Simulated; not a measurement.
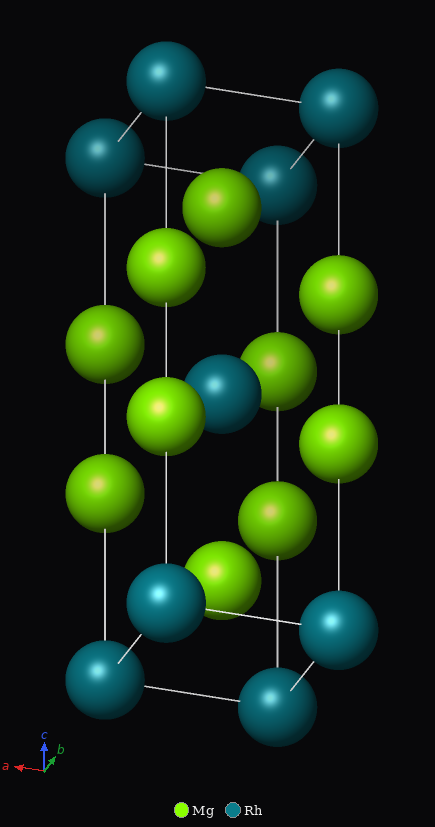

Drawn in the spheres-only manner and seen from a general direction. The parallelepiped is the conventional unit cell. Cell: a = 3.574 Å, b = 3.574 Å, c = 11.389 Å, α = 90.00°, β = 90.00°, γ = 90.00°.

Formula: Mg2Rh. The structure has I4/mmm (No. 139) symmetry and a body-centred tetragonal lattice. The cell comprises 2 formula units: 4 Mg, 2 Rh. Each Mg is bonded to four Rh and one Mg (about 3.0 Å to Rh, 3.3 Å to Mg). Rh is coordinated by eight Mg in a cubic arrangement at about 3.0 Å.

It derives from a structure listed in the Materials Project. Earlier steps of the study may have refined or changed the cell and positions. An electronic-structure calculation with the program was run on it.

At this level of theory the cell isn't at rest (stretched, at -17 GPa and forces up to 0.8 eV/Å), so its distances can differ from those at equilibrium, the more so the softer the solid.

Timing: the PBEsol+D3(BJ) single point behind this (3 atoms in its input) took 4.8 s on one thread (processor not recorded). Launch command: `dft run input.yaml --threads 1 --pin off --max-ram 1331MiB --backend cpu --events-out ev --progress --plain --runs-dir out`. The program was a development build.
